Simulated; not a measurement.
# Thermal expansion of KCl

Sylvite (KCl), cubic, space group Fm3̄m (No. 225), with a = 6.293 Å. Computed with r²SCAN phonons from the program in the quasi-harmonic approximation.

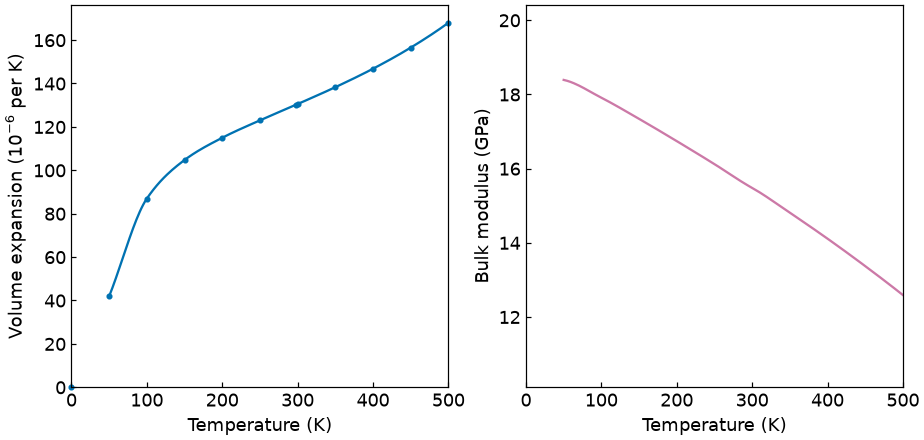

At 300 K the volume grows by 130.5 × 10⁻⁶ per kelvin, which is 43.5 × 10⁻⁶ for a length. The bulk modulus falls from 18.5 GPa near 0 K to 12.6 GPa at 500 K. The quasi-harmonic approximation behind this lets the phonons depend on the volume and on nothing else, which fails near melting.

Measured cost: 55 min on 8 threads of Arm Neoverse V1, shared host (DFPT phonons and thermal expansion, r2SCAN, KCl, 2 atoms, k-mesh 8×8×8, cutoff 580 eV, q-mesh 4×4×4).
